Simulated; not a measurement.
# CdF2 (model structure): what the settings do to the optical spectrum, part 2 of 2

How far do the settings move the optical read-outs of CdF2 (model structure)? The structure is a model built here, which may or may not match a known phase.

DFT, PBE, plane-wave PAW, default files, scalar-relativistic, independent-particle optical response without local fields.

So far. Step 4 (Functional r2SCAN): The static polarisability goes from 0.619 to 0.534 Å, the least direct gap goes from 3.87 to 4.56 eV and the onset goes from 4.86 to 5.56 eV, at 2.0 times the base run's time. Step 5 (Sum at the mesh points, 15×15×1): The static polarisability hardly moves (0.6194 to 0.6196 Å) and the least direct gap stays at 3.87 eV, in 77 % of the base run's time.

**6. Another setting tried**

In this try the input is made faulty on purpose, to show what that does.

The cell differs from the one that the last finished run ended in (a 3.552 → 6.712 Å, b 3.552 → 6.712 Å, c 16.990 → 32.106 Å).

input.yaml

```yaml
crystal:
  lattice:
    - [6.71157098, 0.0127894, 0.0]
    - [3.34443309, 5.81957083, 0.0]
    - [0.0, 0.0, 32.10644644]
  atoms:
    - { symbol: Cd, position: [0.6671709133, 0.6654930167, 0.5] }
    - { symbol: F, position: [0.0004977032, -0.0011693588, 0.5585402458] }
    - { symbol: F, position: [0.3338441235, 0.3321553922, 0.4414597542] }
kpoints:
  mp_grid: { grid: [9, 9, 1] }
scf:
  occupations: { method: fixed }
  max_iter: 75
hamiltonian:
  xc: pbe
  pseudopotentials: { kind: paw }
output:
  optics:
    e_range: [0, 10]
    de: 0.05
    sigma: 0.15
    nscf_kmesh: { grid: [15, 15, 1] }
    bands: { spectra_wanted_up_to: 10 }
```

Started as:

```
$ dft run input.yaml --threads 4 --pin off --max-ram 8192MiB --backend cpu --events-out ev --progress --plain --runs-dir out
```

Numbers of over 12 decimals in the logs are rounded to 6 here.

What it wrote:

```text
Warning: 2 symmetry operations that the atoms keep within the bar at which the run's group was sought (crystal.symmetry.tolerance 1.0e-5, or twice it) were not taken beside the 2 unitary ones that the detection took (of a slab, those that keep its plane). If the more symmetric cell is meant, write the vectors of crystal.lattice to more decimals, or, with the positions in fractional coordinates, give it by lengths and [...]
Engine: dft, x86_64-unknown-linux-gnu
Pseudopotentials: kind: paw
Pseudopotential: Cd, paw, valence charge 20, recommended cutoff 420 eV (normal), Cd.paw
Pseudopotential: F, paw, valence charge 7, recommended cutoff 420 eV (normal), F.paw
Functional definition: PBE
  parameter kappa = 0.804
  parameter beta = 0.066725
  exchange = pbe_x(kappa = kappa, mu = beta*pi^2/3)
  correlation = pbe_c(beta = beta)
Crystal: 3 atoms, lattice volume = 1252.655 Å³
Basis set: ecut = 420 eV, 24479 PW (Γ)
Bands: 21, of which v1, the nominal top of the filled ones, is band 17 counted from 1 (16 counted from 0)
Symmetry: 2 space group operations
Space group: P-1 (ITA 2), of the structure as read, at distance tolerance 1.1e-4 Å
k-points: 41 of 81
Non-local potential: Cd, projectors of the file, l = 0: 3, l = 1: 2, l = 2: 2, l = 3: 1
Non-local potential: F, projectors of the file, l = 0: 2, l = 1: 2, l = 2: 1
PAW form: soft (Blöchl's): semilocal exchange-correlation on the pseudo side does not see the compensation charge
PAW one-centre angular grid: Cd, 590 points (default); XC on 64 Gauss nodes
PAW one-centre angular grid: F, 110 points (default); XC on 64 Gauss nodes
Initial density: superposition of atomic densities (neutral atoms: chi_scale 0, normalization atom), corrected by the library's trained network
Initial wavefunctions: pseudopotential atomic-orbital guess
Functional: x = pbe(κ = 0.804, μ = 0.219515), c = pbe(β = 0.066725)
SCF iter   1: F=—  HF=-9866.492530 eV  |F-HF|=—  |Δ(HF+E_count)|=         —  Δρ=2.30e-2  dr2=1.33e1  ethr=1.77e-3  ⟨swp⟩=5.3  Hψ=3468  notcnv=0  defer=65
preconditioner: auto → Resta (q_TF=auto, 1.496 Å⁻¹)  ε∞=1.4  [insulator: Δε(μ)=2.131 eV  Ē_g=8.101 eV  n_scr=80 (ndim 8)  ℏωp=4.9 eV  f_vac=0.876  ε∞_Penn≈1.4  vacuum switching on, ρ_ref=4.8e-3 e/Å³]
SCF iter   2: F=—  HF=-9872.121131 eV  |F-HF|=—  |Δ(HF+E_count)|=    5.63e0  Δρ=5.98e-2  dr2=5.02e1  ethr=1.77e-3  ⟨swp⟩=4.3  Hψ=2740  notcnv=0  defer=42  recentre
SCF iter   3: F=—  HF=-9863.994898 eV  |F-HF|=—  |Δ(HF+E_count)|=    8.13e0  Δρ=1.01e-2  dr2=9.26e-1  ethr=1.77e-3  ⟨swp⟩=4.0  Hψ=2345  notcnv=0  defer=62
SCF iter   4: F=—  HF=-9864.023329 eV  |F-HF|=—  |Δ(HF+E_count)|=   2.84e-2  Δρ=8.86e-3  dr2=2.30e0  ethr=1.77e-3  ⟨swp⟩=2.0  Hψ=1230  notcnv=0  defer=2  recentre
[...]
SCF iter  13: F=—  HF=-9863.940522 eV  |F-HF|=—  |Δ(HF+E_count)|=   8.59e-7  Δρ=8.98e-5  dr2=2.02e-4  ethr=1.38e-7  ⟨swp⟩=2.4  Hψ=1329  notcnv=0
SCF iter  14: F=—  HF=-9863.940517 eV  |F-HF|=—  |Δ(HF+E_count)|=   4.67e-6  Δρ=3.32e-5  dr2=7.36e-6  ethr=1.38e-7  ⟨swp⟩=1.0  Hψ=861  notcnv=0
SCF iter  15: F=—  HF=-9863.940513 eV  |F-HF|=—  |Δ(HF+E_count)|=   4.21e-6  Δρ=1.72e-5  dr2=5.83e-6  ethr=2.17e-8  ⟨swp⟩=1.0  Hψ=861  notcnv=0
SCF iter  16: F=—  HF=-9863.940509 eV  |F-HF|=—  |Δ(HF+E_count)|=   4.27e-6  Δρ=1.73e-6  dr2=3.49e-8  ethr=1.71e-8  ⟨swp⟩=1.0  Hψ=861  notcnv=0
SCF iter  17: F=—  HF=-9863.940521 eV  |F-HF|=—  |Δ(HF+E_count)|=   1.21e-5  Δρ=9.67e-7  dr2=2.09e-8  ethr=1.03e-10  ⟨swp⟩=1.1  Hψ=884  notcnv=0
SCF iter  18: F=—  HF=-9863.940521 eV  |F-HF|=—  |Δ(HF+E_count)|=  1.78e-10  Δρ=6.18e-7  dr2=6.79e-9  ethr=6.16e-11  ⟨swp⟩=1.0  Hψ=861  notcnv=0
SCF iter  19: F=—  HF=-9863.940521 eV  |F-HF|=—  |Δ(HF+E_count)|=  1.82e-10  Δρ=1.37e-7  dr2=2.65e-10  ethr=2.00e-11  ⟨swp⟩=1.0  Hψ=861  notcnv=0
SCF iter  20: F=-9863.940521 eV  HF=-9863.940521 eV  |F-HF|=7.28e-12  |Δ(HF+E_count)|=  3.64e-12  Δρ=2.26e-8  dr2=7.39e-12  ethr=1.00e-12  ⟨swp⟩=1.0  Hψ=1886  notcnv=0
SCF 1 converged in 20 iterations: F = -9863.940521 eV  dr2 = 7.39e-12
[...]
NSCF: frozen V_eff on 113 k-points
WARN: the run was ended behind the SCF: a stop after 0 completed Lanczos steps of the optical spectra's completion. The result of record stands; what else was asked for is given out only as far as it was finished by then, or is formed of that. The run will not end as completed
SCF converged after 20 iterations
Free energy (F): -9863.940521 eV
Harris-Foulkes:  -9863.940521 eV  (|F-HF|=7.28e-12)
Internal energy: -9863.940521 eV  (E = F + TS)
E sigma→0 (E₀):  -9863.940521 eV
Fermi energy:    -7.735815 eV
--- Per-component energies (eV) ---
  E_band       = -990.861137
  E_kinetic    = 906.155895
  E_local      = -17681.955976  (includes V_loc(G=0)·N_el)
  E_nonlocal   = 182.171026
  E_hartree    = 8345.877068
  E_xc         = -328.936112
  E_vxc        = -415.777649  (∫ρ·V_xc dr)
  E_paw        = -4484.011613  (= ΣΔE_a)
  E_vpaw       = -673.212644  (= ΣTr[D̂ρ^β])
  E_aug_tail   = 0.004038  (compensation charges beyond the density's cutoff)
  E_ewald      = 3196.755154
  E_smearing   = -0.000000  (= −TS)
  E_closure    = -0.000000  (closes the sum)
  Σ components = -9863.940521   (vs F -9863.940521, Δ=0.00e0)
--- Band table (eV; the first three rows and the last of 41) ---
  k-point 0: bands = [... 13 lower, -7.7919, -7.7876, -7.7876, -7.7358, -7.6433, -2.5126, -2.0410, -2.0404]
  k-point 1: bands = [... 13 lower, -7.7929, -7.7868, -7.7807, -7.7362, -7.6375, -2.4930, -2.1420, -2.0552]
  k-point 2: bands = [... 13 lower, -7.7943, -7.7856, -7.7675, -7.7371, -7.6219, -2.4423, -2.3527, -2.0911]
  k-point 40: bands = [... 13 lower, -7.7965, -7.7855, -7.7477, -7.7412, -7.5859, -2.6491, -2.3272, -2.2173]
Error: SIGTERM received: cancelled by the caller after 0 completed Lanczos steps of the optical spectra's completion, in an analysis behind the self-consistent cycle: that cycle's result was reported, and what else the deck asks for behind it is given out only as far as it was finished by then, or is formed of that: a new run makes the rest, from the state that this one saved, where it saved one
```

Elapsed: 2.3 min, on 4 threads of AMD EPYC 9R45, shared host; peak memory 4.2 GiB.

The run was cut off at the time limit after its SCF cycle had converged; no result of it is taken.

The program's message: “Error: SIGTERM received: cancelled by the caller after 0 completed Lanczos steps of the optical spectra's completion, in an analysis behind the self-consistent cycle: that cycle's result was reported, …”

The fault put into the input: a lattice typed in bohr (crystal.lattice).

The base run's input doesn't have this fault.

**7. Settings drawn wide**

A setting or two is moved away from the usual value to see whether the spectrum cares.

input.yaml, the sections that differ from step 6:

```yaml
crystal:
  lattice:
    - [3.5516104583, 0.0067678617, 0.0]
    - [1.7697977974, 3.0795842981, 0.0]
    - [0.0, 0.0, 16.99]
  atoms:
    - { symbol: Cd, position: [0.6671709133, 0.6654930167, 0.5] }
    - { symbol: F, position: [0.0004977032, -0.0011693588, 0.5585402458] }
    - { symbol: F, position: [0.3338441235, 0.3321553922, 0.4414597542] }
scf:
  occupations: { method: fixed }
  algorithm: density_mixing
hamiltonian:
  xc: pbe
  pseudopotentials: { kind: paw_fr }
magnetization:
  noncollinear: true
  spin_orbit: true
# kpoints, output: as in step 6
```

What it wrote:

```text
[...]
Crystal: 3 atoms, lattice volume = 185.624 Å³
Basis set: ecut = 420 eV, 3591 PW (Γ)
Bands: 42, of which v1, the nominal top of the filled ones, is band 34 counted from 1 (33 counted from 0)
[...]
k-points: 41 of 81
[...]
SCF 1 converged in 10 iterations: F = -9874.642776 eV  dr2 = 1.84e-12
[...]
SCF converged after 10 iterations
Magnetization: |M| = 0.0000 μB,  M = (+0.0000, +0.0000, +0.0000) μB
[...]
Free energy (F): -9874.642776 eV
[...]
Fermi energy:    -5.560092 eV
[...]
(head of the table of spectra)
# eps_inf(xx yy zz) = 1.459072 1.459093 1.368542
# eps_inf_bands = all
# eps_inf_summed_bands(xx yy zz) = 1.331908 1.331928 1.235098
# eps_inf_completed(xx yy zz) = 1.459072 1.459093 1.368542
# k_sum = mesh_cells
# eps2_relative_error = 0.0011
# eps_inf_relative_error = 0.0057
# f_sum_n_eff(xx yy zz) = 4.895707 4.895726 4.369769 of n_electrons = 34.000000
# f_sum_n_eff_momentum_only(xx yy zz) = 3.781923 3.781246 3.107435
# n_bands = 56
# n_bands_set_by = photon_energy
# valid_up_to_ev = 14.011489
# evaluated_top_ev = 115.700000
# all_electron_strengths = true
# band_completion = completed
# lanczos_steps = 12
# wanted_up_to_ev = 10.000000
# change_inside_cells = 0.0012 (estimated)
```

Run time: 97 s. Hardware: 4 threads; peak memory 3.9 GiB; 6 min of CPU time.

This step gave:

- static polarisability along x: 0.6207 Å
- onset (0.5 % absorbance, or the direct gap if higher): 4.852 eV
- strongest absorbance peak: 9.462 eV
- peak absorbance: 7.494 %
- least direct gap on the mesh: 3.833 eV
- bands summed: 56
- spectra valid up to: 14.01 eV
- program's estimate of the k-sum error in Im epsilon: 0.11 %
- electrons in the f-sum: 4.896

The absorbance of the free sheet has structure finer than the step of the table below, so its rows give means over 0.5 eV, whole bins alone (the curve runs from 0 to 10 eV). Peaks (eV: height): base run 9.50: 7.47; settings drawn wide 9.45: 7.49.

The runs together. Table of absorbance of the free sheet by photon energy; means over each step:

```
photon energy (eV)  base run (%)  settings drawn wide (%)
               3.5        2.4e-4                   3.2e-4
               4.0        0.0559                   0.0575
               4.5         0.215                    0.218
               5.0          1.55                     1.54
               5.5          2.49                     2.49
               6.0          2.22                     2.23
               6.5          2.03                     2.03
               7.0          1.94                     1.96
               7.5          2.66                     2.67
               8.0          2.60                     2.59
               8.5          2.80                     2.80
               9.0          4.07                     4.11
               9.5          6.40                     6.42
```

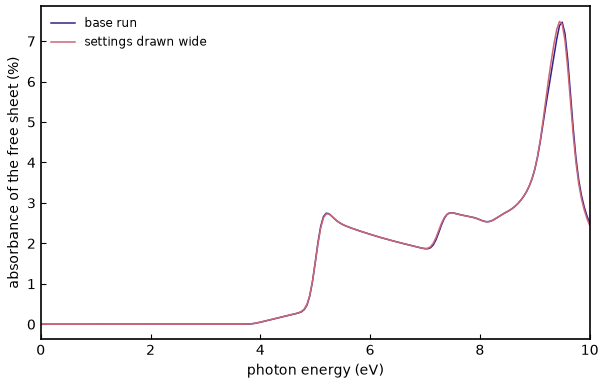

Absorbance of the free sheet, plotted against photon energy.

The static polarisability hardly moves (0.6194 to 0.6207 Å), the least direct gap goes from 3.87 to 3.83 eV and the onset hardly moves (4.856 to 4.852 eV), at 5.2 times the base run's time.

**8. Open boundary along the normal**

Images of the sheet along the normal can still act on each other, so their distance or their coupling is changed.

input.yaml, the sections that differ from step 7:

```yaml
crystal:
  lattice:
    - [3.5516104583, 0.0067678617, 0.0]
    - [1.7697977974, 3.0795842981, 0.0]
    - [0.0, 0.0, 16.99]
  atoms:
    - { symbol: Cd, position: [0.6671709133, 0.6654930167, 0.5] }
    - { symbol: F, position: [0.0004977032, -0.0011693588, 0.5585402458] }
    - { symbol: F, position: [0.3338441235, 0.3321553922, 0.4414597542] }
  periodic: [true, true, false]
scf:
  occupations: { method: fixed }
hamiltonian:
  xc: pbe
  pseudopotentials: { kind: paw }
# kpoints, output: as in step 7
# magnetization: removed
```

What it wrote:

```text
[...]
Crystal: 3 atoms, lattice volume = 303.493 Å³
Basis set: ecut = 420 eV, 5871 PW (Γ)
Bands: 21, of which v1, the nominal top of the filled ones, is band 17 counted from 1 (16 counted from 0)
[...]
k-points: 41 of 81
[...]
SCF 1 converged in 9 iterations: F = -9871.956594 eV  dr2 = 2.77e-12
[...]
SCF converged after 9 iterations
Free energy (F): -9871.956594 eV
[...]
Fermi energy:    -8.791672 eV
[...]
(head of the table of spectra)
# eps_inf(xx yy zz) = 1.280322 1.280329 1.225007
# eps_inf_bands = all
# eps_inf_summed_bands(xx yy zz) = 1.199710 1.199718 1.139725
# eps_inf_completed(xx yy zz) = 1.280322 1.280329 1.225007
# k_sum = mesh_cells
# eps2_relative_error = 0.0016
# eps_inf_relative_error = 0.0060
# f_sum_n_eff(xx yy zz) = 4.690340 4.690135 4.110763 of n_electrons = 34.000000
# f_sum_n_eff_momentum_only(xx yy zz) = 3.658198 3.658592 2.942285
# n_bands = 30
# n_bands_set_by = photon_energy
# valid_up_to_ev = 13.737683
# evaluated_top_ev = 114.950000
# all_electron_strengths = true
# band_completion = completed
# lanczos_steps = 12
# wanted_up_to_ev = 10.000000
# change_inside_cells = 0.0008 (estimated)
```

The job ended after 27 s (4 threads; peak memory 2.1 GiB; 1.7 min of CPU time).

This step gave:

| Quantity | Value |
| --- | --- |
| static polarisability along x | 0.6197 Å |
| onset (0.5 % absorbance, or the direct gap if higher) | 4.856 eV |
| strongest absorbance peak | 9.482 eV |
| peak absorbance | 7.333 % |
| least direct gap on the mesh | 3.872 eV |
| bands summed | 30 |
| spectra valid up to | 13.74 eV |
| program's estimate of the k-sum error in Im epsilon | 0.16 % |
| electrons in the f-sum | 4.690 |

The absorbance of the free sheet has structure finer than the step of the table below, so its rows give means over 1 eV, whole bins alone (the curve runs from 0 to 10 eV). Peaks (eV: height): base run 9.5: 7.47; open boundary along the normal 5.2: 2.75, 9.5: 7.31.

The runs together. Table of absorbance of the free sheet by photon energy; means over each step:

```
photon energy (eV)  base run (%)  open boundary along the normal (%)
                 3             0                                   0
                 4        0.0717                              0.0717
                 5          1.48                                1.48
                 6          2.23                                2.23
                 7          2.12                                2.12
                 8          2.65                                2.65
                 9          4.46                                4.48
```

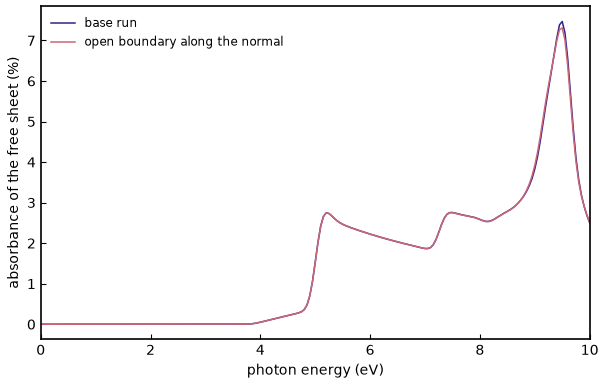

Absorbance of the free sheet, plotted against photon energy.

The static polarisability hardly moves (0.6194 to 0.6197 Å), the least direct gap stays at 3.87 eV and the onset stays at 4.86 eV, at 1.4 times the base run's time.

**9. Cost and result**

Missteps, static runs and runs along another axis are left out of this table.

Times are for 4 threads of AMD EPYC 9R45, shared host. The runs compared:

```
no.                                                run  static polarisability along x (Å)  least direct gap on the mesh (eV)  time  memory (GiB)
  1                                           spectrum                             0.6194                              3.872  19 s           1.5
  2                                  functional r2SCAN                             0.5338                              4.565  37 s           2.1
  3  sum at the mesh points, 15×15×1 (k not converged)                             0.6196                              3.872  14 s           1.2
  4                                settings drawn wide                             0.6207                              3.833  97 s           3.9
  5                     open boundary along the normal                             0.6197                              3.872  27 s           2.1
```

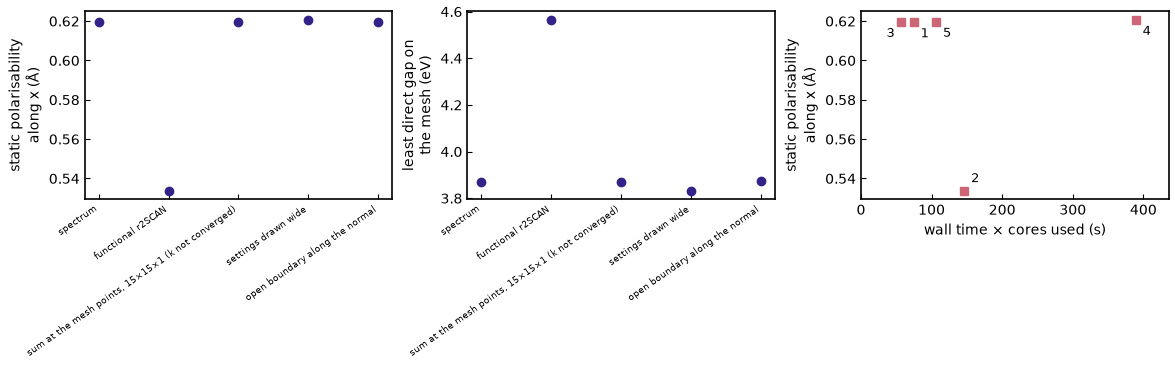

The series as plots; the last panel sets the first result against cost, with the runs numbered as in the table.

**10. Summary of results**

```json
{"static polarisability along x": "0.619 Å", "onset (0.5 % absorbance, or the direct gap if higher)": "4.86 eV", "strongest absorbance peak": "9.49 eV", "peak absorbance": "7.48 %"}
```

The static polarisability, missteps apart, moves most in “functional r2SCAN” (-14 %). It changes by under 1 % in “settings drawn wide”, “open boundary along the normal” and “sum at the mesh points, 15×15×1”. The absorbance passes 0.5 % only at 4.86 eV, 0.98 eV above the least direct gap: the lowest transitions are weak or forbidden for this polarisation, or few states take part. Across the runs of step 9 the static polarisability along x runs from 0.534 Å (functional r2SCAN) to 0.621 Å (settings drawn wide), while the wall time spans a factor of 6.8. Excitons and phonon-assisted transitions are missing, and so are local fields; PBE gaps are as a rule too small, which pulls the onset down and the polarisability up. In the base run ε includes the program's bounded estimate of what the bands above those summed add. In the base run the cell is 17.0 Å high, and the in-plane polarisability is (ε − 1) times that height over 4π; a run in another cell uses its own height. Besides steps told in other documents, this task had 1 step that ran out of time; those not told in a step above aren't shown.

[Logs are printed without paths, hosts, clocks, repeated set-up lines and the standing remarks that a program may print on its own settings, such as how far it seeks lower states.]

[Hosts, paths, dates, database ids (printed as entryN), source tags and the programs' standing remarks are cut or masked in the printed files.]
